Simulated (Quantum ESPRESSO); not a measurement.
# Near-edge structure at the Ag K edge of ScAg (Pm-3m), part 2 of 4

Aim: the near-edge shape at the Ag K edge of ScAg (Pm-3m), and what the core hole does to it.

Quantum ESPRESSO 7.5; X-ray absorption near-edge structure, plane-wave PAW PBEsol, one-electron final states by a Lanczos continued fraction.

So far. Step 2 (The field without a hole): The mesh shows no gap, so the system is treated as a metal and the core electron is put at the Fermi level (neutral cell). Step 3 (Spectrum without a core hole, Ag atom 1): Main maxima below 30 eV (height): 11.9 eV (1.24) and 29.0 eV (1.54). A K edge sees empty p states on the absorber.

## Step 6: Supercell with XCH, Ag atom 1

Level of this step: plane-wave PAW DFT, PBEsol, scalar-relativistic, self-consistent field (Quantum ESPRESSO).

The holes are 5.9 Å apart. The excited electron is kept in the cell, where it fills the lowest empty states and screens the hole.

The input, scf.in:

```
&control
   calculation='scf', prefix='x', pseudo_dir='../pp', outdir='tmp', tprnfor=.true.
/
&system
   ibrav=0, nat=8, ntyp=3, nbnd=55
   ecutwfc=50, ecutrho=450
   occupations='smearing', smearing='mv', degauss=0.015
/
&electrons
   conv_thr=8.0e-08, electron_maxstep=120
   mixing_beta=0.5
/
ATOMIC_SPECIES
Ag0 1.0 Ag.pbesol-n-kjpaw-1sch.UPF
Ag 1.0 Ag.pbesol-n-kjpaw.UPF
Sc 1.0 Sc.pbesol-spn-kjpaw.UPF
CELL_PARAMETERS angstrom
  3.41200000 3.41200000 3.41200000
  -3.41200000 3.41200000 -3.41200000
  -3.41200000 -3.41200000 3.41200000
ATOMIC_POSITIONS crystal
Ag0  0.00000000 0.00000000 0.00000000
Ag   0.00000000 0.50000000 0.50000000
Ag   0.50000000 0.00000000 0.50000000
Ag   0.50000000 0.50000000 0.00000000
Sc   0.50000000 0.00000000 0.00000000
Sc   0.50000000 0.50000000 0.50000000
Sc   0.00000000 0.00000000 0.50000000
Sc   0.00000000 0.50000000 0.00000000
K_POINTS automatic
5 5 5 0 0 0
```

Run with:

```
$ OMP_NUM_THREADS=1 mpirun --oversubscribe --bind-to none -np 4 pw.x -nk 4 -in scf.in > scf.out
```

What it wrote:

```text
     [... banner and references ...]
[banner, memory and clock lines left out]
using ibrav=0 with symmetry is DISCOURAGED, use correct ibrav instead

     G-vector sticks info

     bravais-lattice index     =            0
     lattice parameter (alat)  =      11.1678  a.u.
     unit-cell volume          =    1072.2194 (a.u.)^3
     number of atoms/cell      =            8
     number of atomic types    =            3
     number of electrons       =        89.00
     number of Kohn-Sham states=           55
     kinetic-energy cutoff     =      50.0000  Ry
     charge density cutoff     =     450.0000  Ry
     scf convergence threshold =      8.0E-08
     mixing beta               =       0.5000
     number of iterations used =            8  plain     mixing
     Exchange-correlation= SLA  PW   PSX  PSC
                           (   1   4  10   8   0   0   0)

     celldm(1)=  11.167823  celldm(2)=   0.000000  celldm(3)=   0.000000
     celldm(4)=   0.000000  celldm(5)=   0.000000  celldm(6)=   0.000000

     crystal axes: (cart. coord. in units of alat)
               a(1) = (   0.577350   0.577350   0.577350 )
               a(2) = (  -0.577350   0.577350  -0.577350 )
               a(3) = (  -0.577350  -0.577350   0.577350 )

     reciprocal axes: (cart. coord. in units 2 pi/alat)
               b(1) = ( -0.000000  0.866025  0.866025 )
               b(2) = ( -0.866025  0.866025  0.000000 )
               b(3) = ( -0.866025 -0.000000  0.866025 )

     PseudoPot. #1 for Ag:     Pseudo is Projector augmented-wave + core cor, Zval = 12.0

     PseudoPot. #2 for Ag:     Pseudo is Projector augmented-wave + core cor, Zval = 11.0

[...]
ethr =  1.64E-10,  avg # of iterations = 10.5

     End of self-consistent calculation

          k =-0.0000 0.0000 0.0000 (  6459 PWs)   bands (ev):

   -38.0582 -38.0346 -38.0346 -38.0346 -16.8219 -16.8219 -16.8219 -16.8186
   -16.8186 -16.8186 -16.6928 -16.6928 -16.6928 -16.6705 -16.6705 -16.6627
     2.8613   2.8613   2.8613   2.9646   2.9646   4.6277   6.1363   6.1363
     6.1399   6.1470   6.1470   6.1470   6.6601   6.6601   6.6601   6.9513
     6.9513   6.9513   7.0603   7.0603   7.6055   9.5148   9.7625   9.7625
    11.3110  11.3110  11.3110  11.7356  11.7356  11.7356  12.2253  12.2253
    12.4992  12.4992  12.4992  13.9094  13.9095  13.9095  14.0979

     [... bands of 9 further k-points ...]

     the Fermi energy is    11.7603 ev

!    total energy              =   -2008.57381631 Ry
     total all-electron energy =    -46733.707902 Ry
     estimated scf accuracy    <       0.00000004 Ry
     smearing contrib. (-TS)   =      -0.00063070 Ry
     internal energy E=F+TS    =   -2008.57318561 Ry

     The total energy is F=E-TS. E is the sum of the following terms:
     one-electron contribution =    -140.69788791 Ry
     hartree contribution      =     144.23786129 Ry
     xc contribution           =    -158.37898706 Ry
     ewald contribution        =    -559.05753584 Ry
     one-center paw contrib.   =   -1294.67663609 Ry

     convergence has been achieved in  11 iterations

     Forces acting on atoms (cartesian axes, Ry/au):

     atom    1 type  1   force =     0.00000000   -0.00000000   -0.00000000
     atom    2 type  2   force =    -0.00000000    0.00000000    0.00000000
     atom    3 type  2   force =    -0.00000000    0.00000000    0.00000000
[...]
atom    7 type  3   force =    -0.00000000    0.00000000    0.00000000
     atom    8 type  3   force =     0.00000000   -0.00000000   -0.00000000

     Total force =     0.000000     Total SCF correction =     0.000000

     XML data file, charge density, pseudopotentials, collected wavefunctions
```

Elapsed: 49 s, on 4 MPI ranks of Intel Xeon 6975P-C (Granite Rapids), shared host; peak memory 0.29 GiB; 3.2 min of CPU time.

Energy with the hole: -635844.488 eV, cores included.

## Step 7: Spectrum with XCH, Ag atom 1

The Lanczos recursion gives the spectrum without computing empty bands; each polarisation needs a run of its own on the full k mesh. xe0 is set between filled and empty states, and states below it are cut, here at the Fermi level, which holds the excited electron. The file of filecore holds the core orbital, taken from the hole-free data set.

The input, xspectra.in:

```
&input_xspectra
   calculation='xanes_dipole', edge='K'
   prefix='x', outdir='tmp', xiabs=1, xe0=11.7603
   xonly_plot=.false., x_save_file='xanes.sav'
   xniter=3000, xcheck_conv=20, xerror=0.005
   xcoordcrys=.false., xepsilon(1)=1, xepsilon(2)=0, xepsilon(3)=0
/
&plot
   xnepoint=501, xemin=-10, xemax=70, terminator=.true., cut_occ_states=.true.
   xgamma=0.4
/
&pseudos
   filecore='../Ag.wfc'
/
&cut_occ
   cut_desmooth=0.1, cut_stepl=0.05, cut_stepu=0.05, cut_ierror=1e-5
/
5 5 5 0 0 0
```

Run with:

```
$ OMP_NUM_THREADS=1 mpirun --oversubscribe --bind-to none -np 4 xspectra.x -nk 4 -in xspectra.in > xspectra.out
```

What it wrote:

```text
     [... banner and references ...]
Reading input_file

     calculation: xanes_dipole

     xepsilon  [cartesian coordinates]:   1.000000   0.000000   0.000000

     xonly_plot: FALSE
        => complete calculation: Lanczos + spectrum plot

     filecore (core-wavefunction file): ../Ag.wfc

     main plot parameters:
        cut_occ_states: TRUE
        gamma_mode:  constant
        -> using xgamma [eV]:  0.40
        xemin [eV]: -10.00
        xemax [eV]:  70.00
        xnepoint:  501
        xe0 [eV]:  11.760300 (energy zero read in input file)

     WARNING: variable ef_r is obsolete

                      Reading SCF save directory: x.save

     tmp/x.save/

     Exchange-correlation= PBESOL
                           (   1   4  10   8   0   0   0)

     G-vector sticks info

                           Getting the Fermi energy

     From SCF save directory:
        ehomo [eV]:   12.1163 (highest occupied level)
        elumo [eV]:   12.1253 (lowest occupied level)
        ef    [eV]:   12.1163

     -> ef (in eV) will be written in x_save_file

                           Energy zero of the spectrum

     -> ef will NOT be used as energy zero of the spectrum
       (because xe0 read in input file)

     G-vector sticks info

     bravais-lattice index     =            0
     lattice parameter (alat)  =      11.1678  a.u.
     unit-cell volume          =    1072.2194 (a.u.)^3
     number of atoms/cell      =            8
     number of atomic types    =            3
     number of electrons       =        89.00
     number of Kohn-Sham states=           55
     kinetic-energy cutoff     =      50.0000  Ry
     charge density cutoff     =     450.0000  Ry
     Exchange-correlation= PBESOL
                           (   1   4  10   8   0   0   0)

     celldm(1)=  11.167823  celldm(2)=   0.000000  celldm(3)=   0.000000
     celldm(4)=   0.000000  celldm(5)=   0.000000  celldm(6)=   0.000000

     crystal axes: (cart. coord. in units of alat)
               a(1) = (   0.577350   0.577350   0.577350 )
               a(2) = (  -0.577350   0.577350  -0.577350 )
               a(3) = (  -0.577350  -0.577350   0.577350 )

     reciprocal axes: (cart. coord. in units 2 pi/alat)
               b(1) = ( -0.000000  0.866025  0.866025 )
               b(2) = ( -0.866025  0.866025  0.000000 )
               b(3) = ( -0.866025 -0.000000  0.866025 )

     PseudoPot. #1 for Ag:     Pseudo is Projector augmented-wave + core cor, Zval = 12.0

     PseudoPot. #2 for Ag:     Pseudo is Projector augmented-wave + core cor, Zval = 11.0

     PseudoPot. #3 for Sc:     Pseudo is Projector augmented-wave + core cor, Zval = 11.0

     atomic species   valence    mass     pseudopotential
     Ag0              12.00     1.00000     Ag( 1.00)
     Ag               11.00     1.00000     Ag( 1.00)
     Sc               11.00     1.00000     Sc( 1.00)

     48 Sym. Ops., with inversion, found

   Cartesian axes

     site n.     atom                  positions (alat units)
         1        Ag0    tau(   1) = (   0.0000000   0.0000000   0.0000000  )
         2        Ag     tau(   2) = (  -0.5773503   0.0000000   0.0000000  )
         3        Ag     tau(   3) = (   0.0000000   0.0000000   0.5773503  )
         4        Ag     tau(   4) = (   0.0000000   0.5773503   0.0000000  )
         5        Sc     tau(   5) = (   0.2886751   0.2886751   0.2886751  )
         6        Sc     tau(   6) = (  -0.2886751   0.2886751   0.2886751  )
         7        Sc     tau(   7) = (  -0.2886751  -0.2886751   0.2886751  )
         8        Sc     tau(   8) = (  -0.2886751   0.2886751  -0.2886751  )

     number of k points=   125  Marzari-Vanderbilt smearing, width (Ry)=  0.0150

     Number of k-points >= 100: set verbosity='high' to print them.

     Dense  grid:   172903 G-vectors     FFT dimensions: (  75,  75,  75)

     Smooth grid:    51173 G-vectors     FFT dimensions: (  54,  54,  54)

     The potential is recalculated from file :
     tmp/x.save/charge-density

     Starting wfcs are   76 atomic wfcs
     Checking if some PAW data can be deallocated...

               Reading core wavefunction file for the absorbing atom

     ../Ag.wfc successfully read

                              Attributing the PAW radii
                     for the absorbing atom [units: Bohr radius]

        PAW proj 1: r_paw(l= 0)= 3.30  (1.5*r_cut)
        PAW proj 2: r_paw(l= 0)= 3.30  (1.5*r_cut)
        PAW proj 3: r_paw(l= 1)= 3.30  (1.5*r_cut)
        PAW proj 4: r_paw(l= 1)= 3.30  (1.5*r_cut)
        PAW proj 5: r_paw(l= 2)= 2.55  (1.5*r_cut)
        PAW proj 6: r_paw(l= 2)= 2.55  (1.5*r_cut)

        NB: The calculation will not necessary use all these r_paw values.
            - For a edge in the electric-dipole approximation,
              only the r_paw(l=1) values are used.
            - For a K edge in the electric-quadrupole approximation,
              only the r_paw(l=2) values are used.

            - For a L2 or L3 edge in the electric-quadrupole approximation,

              all projectors (s, p and d) are used.

                          Starting XANES calculation
                     in the electric dipole approximation

     Method of calculation based on the Lanczos recursion algorithm
        - STEP 1: Construction of a kpoint-dependent Lanczos basis,
          in which the Hamiltonian is tridiagonal (each 'iter'
          corresponds to the calculation of one more Lanczos vector)
        - STEP 2: Calculation of the cross-section as a continued fraction
          averaged over the k-points.

     ... Begin STEP 1 ...

        Radial transition matrix element(s) used in the calculation of the
        initial vector of the Lanczos basis (|tilde{phi}_abs> normalized)
        | For PAW proj. (l=1) #1: radial matrix element =   0.001394045
        | For PAW proj. (l=1) #2: radial matrix element =   0.002422967

NB: the    32 k-point are not all listed below because npool=  4
        |-------------------------------------------------------------
        ! k-point #     1:  (-0.0000,  0.0000,  0.0000),  0.0160,   1
        |-------------------------------------------------------------
 okvan= T
        |   Norm of the initial Lanczos vector: 0.17562723E-02
        |   Estimated error at iter     20:   1.00845302
        |   Estimated error at iter     40:   0.65827522
        |   Estimated error at iter     60:   0.47256513
        |   Estimated error at iter     80:   0.37034387
        |   Estimated error at iter    100:   0.11799882
[...]
!   => CONVERGED at iter    180 with error=  0.00011691
        |-------------------------------------------------------------
        ! k-point #     2:  (-0.1732, -0.0000,  0.1732),  0.0160,   1
        |-------------------------------------------------------------
 okvan= T
        |   Norm of the initial Lanczos vector: 0.17562716E-02
[...]
!   => CONVERGED at iter    640 with error=  0.00180728
        |-------------------------------------------------------------
     [... 29 further k-points ...]
        ! k-point #    32:  (-0.3464,  0.3464,  0.3464),  0.0160,   1
        |-------------------------------------------------------------
 okvan= T
        |   Norm of the initial Lanczos vector: 0.17562708E-02
[...]
|   Estimated error at iter    500:   0.01203199
        |   Estimated error at iter    520:   0.01267806
        |   Estimated error at iter    540:   0.01066918
        !   => CONVERGED at iter    560 with error=  0.00316184

     Results of STEP 1 successfully written in x_save_file
     x_save_file name:
     ->  xanes.sav
     x_save_file version:  2

     ... End STEP 1 ...

     ... Begin STEP 2 ...

     The spectrum is calculated using the following parameters:
        xe0 [eV]:   11.7603
        the occupied states are elimintate from the spectrum
        xemin [eV]: -10.00
        xemax [eV]:  70.00
        xnepoint:  501
        constant broadening parameter [eV]:    0.400
        Core level energy [eV]: -0.2551E+05
         (from electron binding energy of neutral atoms in X-ray data booklet)

     Cross-section successfully written in xanes.dat

     ... End STEP 2 ...

                                END JOB XSpectra
```

Run time: 1.9 min. Hardware: 4 MPI ranks; peak memory 0.24 GiB.

The Ag K spectrum, Ag atom 1, excited-electron core hole (neutral cell) (energy from the energy zero of the input (xe0, at the border of filled and empty states); intensity scaled to a mean of 1 over the first 20 eV; folded afterwards to Lorentzian half width 3.38 eV; the points at xe0, where the cut of filled states can leave a spike, are interpolated):

| E (eV) | intensity |
| --- | --- |
| -2.0 | 0.29 |
| -0.5 | 0.39 |
| 1.0 | 0.49 |
| 2.5 | 0.59 |
| 4.0 | 0.71 |
| 5.5 | 0.86 |
| 7.0 | 1.02 |
| 8.5 | 1.15 |
| 10.0 | 1.21 |
| 11.5 | 1.22 |
| 13.0 | 1.19 |
| 14.5 | 1.15 |
| 16.0 | 1.13 |
| 17.5 | 1.14 |
| 19.0 | 1.19 |
| 20.5 | 1.24 |
| 22.0 | 1.29 |
| 23.5 | 1.34 |
| 25.0 | 1.40 |
| 26.5 | 1.45 |
| 28.0 | 1.48 |
| 29.5 | 1.47 |
| 31.0 | 1.44 |

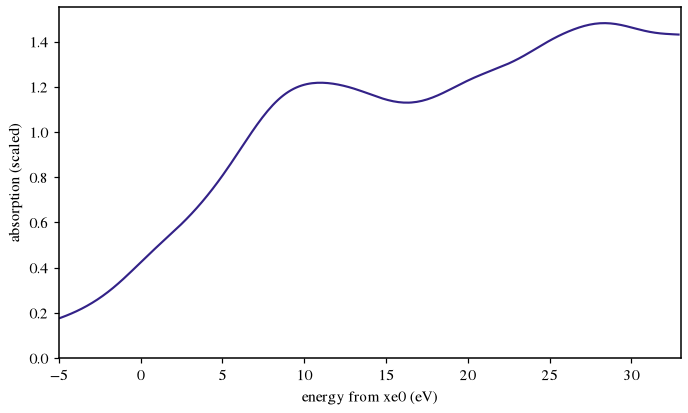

The Ag K edge, Ag atom 1, excited-electron core hole (neutral cell): main maxima at 11.0 and 28.4 eV.

Main maxima below 30 eV (height): 11.0 eV (1.22) and 28.4 eV (1.48). 

## Step 8: Spectrum with XCH, other settings, Ag atom 1

Another set-up is tried: limit of Lanczos steps from 3000 to low.

Changes to xspectra.in since step 7:

```diff
@@ -4,3 +4,3 @@
    xonly_plot=.false., x_save_file='xanes.sav'
-   xniter=3000, xcheck_conv=20, xerror=0.005
+   xniter=40, xcheck_conv=20, xerror=0.005
    xcoordcrys=.false., xepsilon(1)=1, xepsilon(2)=0, xepsilon(3)=0
@@ -17,2 +17,2 @@
 /
-5 5 5 0 0 0
+4 4 4 0 0 0
```

What it wrote:

```text
     [... banner and references ...]
Reading input_file

     calculation: xanes_dipole

     xepsilon  [cartesian coordinates]:   1.000000   0.000000   0.000000

     xonly_plot: FALSE
        => complete calculation: Lanczos + spectrum plot

     filecore (core-wavefunction file): ../Ag.wfc

     main plot parameters:
        cut_occ_states: TRUE
        gamma_mode:  constant
        -> using xgamma [eV]:  0.40
        xemin [eV]: -10.00
        xemax [eV]:  70.00
        xnepoint:  501
        xe0 [eV]:  11.760300 (energy zero read in input file)

[...]
x_save_file name:
     ->  xanes.sav
     x_save_file version:  2

     ... End STEP 1 ...

     ... Begin STEP 2 ...

     The spectrum is calculated using the following parameters:
        xe0 [eV]:   11.7603
        the occupied states are elimintate from the spectrum
        xemin [eV]: -10.00
        xemax [eV]:  70.00
        xnepoint:  501
        constant broadening parameter [eV]:    0.400
        Core level energy [eV]: -0.2551E+05
         (from electron binding energy of neutral atoms in X-ray data booklet)

     Cross-section successfully written in xanes.dat

     ... End STEP 2 ...

                                END JOB XSpectra
```

It took 10 s on 4 MPI ranks; peak memory 0.24 GiB.

The run stopped without converging, so none of its numbers is a property of the system.

The fault put into the input: too few Lanczos steps.

The first core-hole run, which has the sound setting, is the one that is kept.

## Step 9: Supercell with FCH, Ag atom 1

The holes are 5.9 Å apart. The excited electron is left out and a uniform background balances the charge.

Changed against the first core-hole run: core hole to FCH.

Changes to scf.in since step 6:

```diff
@@ -4,5 +4,6 @@
 &system
-   ibrav=0, nat=8, ntyp=3, nbnd=55
+   ibrav=0, nat=8, ntyp=3, nbnd=54
    ecutwfc=50, ecutrho=450
    occupations='smearing', smearing='mv', degauss=0.015
+   tot_charge=1
 /
```

Run with:

```
$ OMP_NUM_THREADS=1 mpirun --oversubscribe --bind-to none -np 4 pw.x -nk 4 -in scf.in > scf.out
```

What it wrote:

```text
     [... banner and references ...]
[banner, memory and clock lines left out]
using ibrav=0 with symmetry is DISCOURAGED, use correct ibrav instead

     G-vector sticks info

     bravais-lattice index     =            0
     lattice parameter (alat)  =      11.1678  a.u.
     unit-cell volume          =    1072.2194 (a.u.)^3
     number of atoms/cell      =            8
     number of atomic types    =            3
     number of electrons       =        88.00
     number of Kohn-Sham states=           54
     kinetic-energy cutoff     =      50.0000  Ry
     charge density cutoff     =     450.0000  Ry
     scf convergence threshold =      8.0E-08
     mixing beta               =       0.5000
     number of iterations used =            8  plain     mixing
     Exchange-correlation= SLA  PW   PSX  PSC
                           (   1   4  10   8   0   0   0)

     celldm(1)=  11.167823  celldm(2)=   0.000000  celldm(3)=   0.000000
     celldm(4)=   0.000000  celldm(5)=   0.000000  celldm(6)=   0.000000

     crystal axes: (cart. coord. in units of alat)
               a(1) = (   0.577350   0.577350   0.577350 )
               a(2) = (  -0.577350   0.577350  -0.577350 )
               a(3) = (  -0.577350  -0.577350   0.577350 )

     reciprocal axes: (cart. coord. in units 2 pi/alat)
               b(1) = ( -0.000000  0.866025  0.866025 )
               b(2) = ( -0.866025  0.866025  0.000000 )
               b(3) = ( -0.866025 -0.000000  0.866025 )

     PseudoPot. #1 for Ag:     Pseudo is Projector augmented-wave + core cor, Zval = 12.0

     PseudoPot. #2 for Ag:     Pseudo is Projector augmented-wave + core cor, Zval = 11.0

[...]
ethr =  2.86E-10,  avg # of iterations =  5.5

     End of self-consistent calculation

          k =-0.0000 0.0000 0.0000 (  6459 PWs)   bands (ev):

   -38.2093 -38.1862 -38.1862 -38.1862 -16.9522 -16.9522 -16.9522 -16.9512
   -16.9512 -16.9512 -16.8273 -16.8273 -16.8273 -16.8034 -16.8034 -16.8021
     2.9279   2.9279   2.9279   3.0314   3.0314   4.7327   6.2149   6.2149
     6.2162   6.2210   6.2210   6.2210   6.7261   6.7261   6.7261   7.0190
     7.0190   7.0190   7.1241   7.1241   7.6729   9.5696   9.8201   9.8201
    11.4080  11.4080  11.4080  11.8475  11.8475  11.8475  12.2087  12.2087
    12.4913  12.4913  12.4913  13.8462  13.8463  13.8463

     [... bands of 9 further k-points ...]

     the Fermi energy is    11.6130 ev

!    total energy              =   -2009.43281252 Ry
     total all-electron energy =    -46734.566898 Ry
     estimated scf accuracy    <       0.00000002 Ry
     smearing contrib. (-TS)   =       0.00120934 Ry
     internal energy E=F+TS    =   -2009.43402185 Ry

     The total energy is F=E-TS. E is the sum of the following terms:
     one-electron contribution =    -142.20772215 Ry
     hartree contribution      =     143.91186483 Ry
     xc contribution           =    -157.47977492 Ry
     ewald contribution        =    -559.05753584 Ry
     one-center paw contrib.   =   -1294.60085377 Ry

     convergence has been achieved in  11 iterations

     Forces acting on atoms (cartesian axes, Ry/au):

     atom    1 type  1   force =    -0.00000000   -0.00000000    0.00000000
     atom    2 type  2   force =    -0.00000000    0.00000000    0.00000000
     atom    3 type  2   force =     0.00000000   -0.00000000   -0.00000000
[...]
atom    7 type  3   force =     0.00000000   -0.00000000   -0.00000000
     atom    8 type  3   force =     0.00000000   -0.00000000   -0.00000000

     Total force =     0.000000     Total SCF correction =     0.000000

     XML data file, charge density, pseudopotentials, collected wavefunctions
```

It took 47 s on 4 MPI ranks; peak memory 0.3 GiB.

Energy with the hole: -635856.176 eV, cores included.

(Part 2 of 4 ends here.)

[Banner, clock and machine lines of the logs are left out without a mark of their own.]

[Logs are printed without paths, hosts, clocks, repeated set-up lines and the standing remarks that a program may print on its own settings, such as how far it seeks lower states.]

[Hosts, paths, dates, database ids (printed as entryN), source tags and the programs' standing remarks are cut or masked in the printed files.]

[Lists of maxima count a maximum above −3 eV only where it reaches 4 % of the highest in the window and stands out from its surroundings by 2 % of it (1.5 % where it reaches 55 %); shoulders and weaker maxima are passed over, and of the rest the first, up to two pre-edge ones and the few strongest are named.]
